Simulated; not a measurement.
# Which axis? Three views of Zr₂Ir

Zr₂Ir in the tetragonal space group I4/mcm; a = 6.416 Å and c = 5.595 Å. The picture shows the structure after relaxing cell and atoms with LDA.

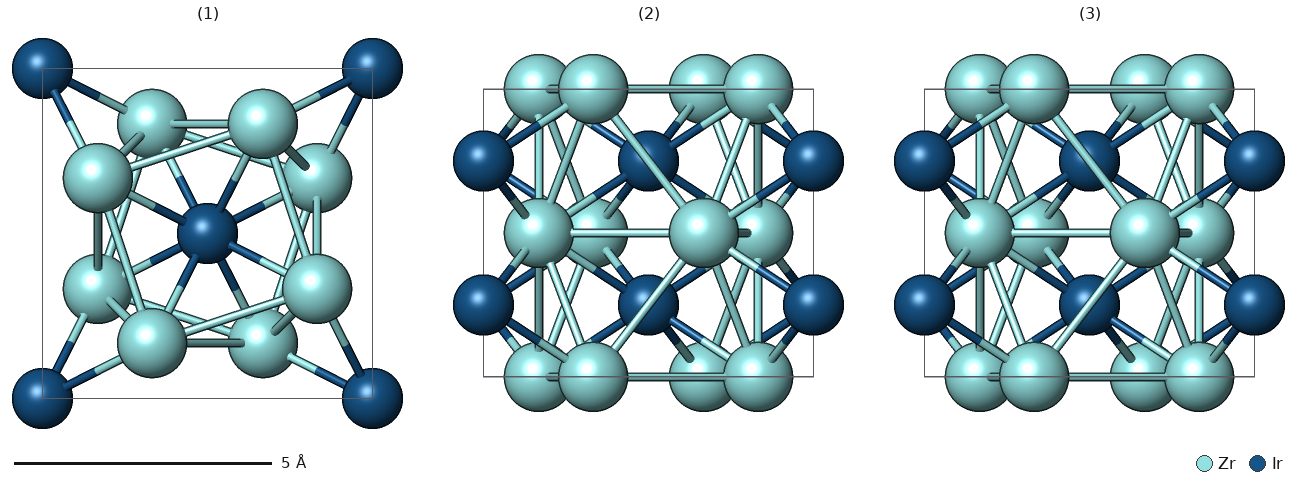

## Questions

1. Which panel looks down c?

## Answers

1. Panel (1). Down c the outline of a tetragonal cell is a square, 6.42 Å on a side. The other two show rectangles of 6.42 by 5.60 Å.

Atoms that lie behind one another merge in such a view: the 22 balls drawn show at 18 places down a, 18 places down b and 13 places down c.

Measured cost: 38 s on 8 threads of Arm Neoverse V1, shared host (cell relaxation, LDA, Zr2Ir, 6 atoms, k-mesh 10×10×10, cutoff 420 eV).
